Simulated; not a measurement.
# Bands of PtSe₂ along high-symmetry lines

A single layer of PtSe₂ with a hexagonal cell, 2.6 Å from its lowest to its highest nuclei, a = 3.710 Å in the plane. These bands were calculated with the PBE functional (a plane-wave cutoff of 420 eV and 6 × 6 × 1 k-points). Dots are the computed points. Zero is the top of the valence band.

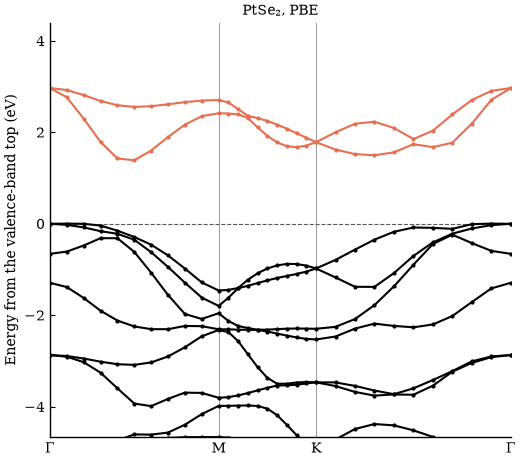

## Exercises

1. Where on the path does the valence band peak?
2. Where is the bottom of the conduction band?
3. Is the gap on this path direct, and how large is it?

## Answers

1. Between Γ and K (about 10 % of the way from Γ). Another maximum, between Γ and M (about 10 % of the way from Γ), lies only 1 meV lower.
2. Between Γ and M (about 50 % of the way from Γ).
3. Indirect, 1.39 eV; the smallest vertical gap is 1.58 eV.

PBE as a rule gives too small a gap, so the measured one is probably larger. Spin–orbit coupling is left out.

Run time: 8.6 s on 1 × NVIDIA H100 80GB HBM3 (shared by up to 6 runs) with 3 threads of AMD EPYC 7R13 (Zen 3), shared host (SCF and bands, PBE, PtSe2, 3 atoms, k-mesh 6×6×1, cutoff 420 eV).
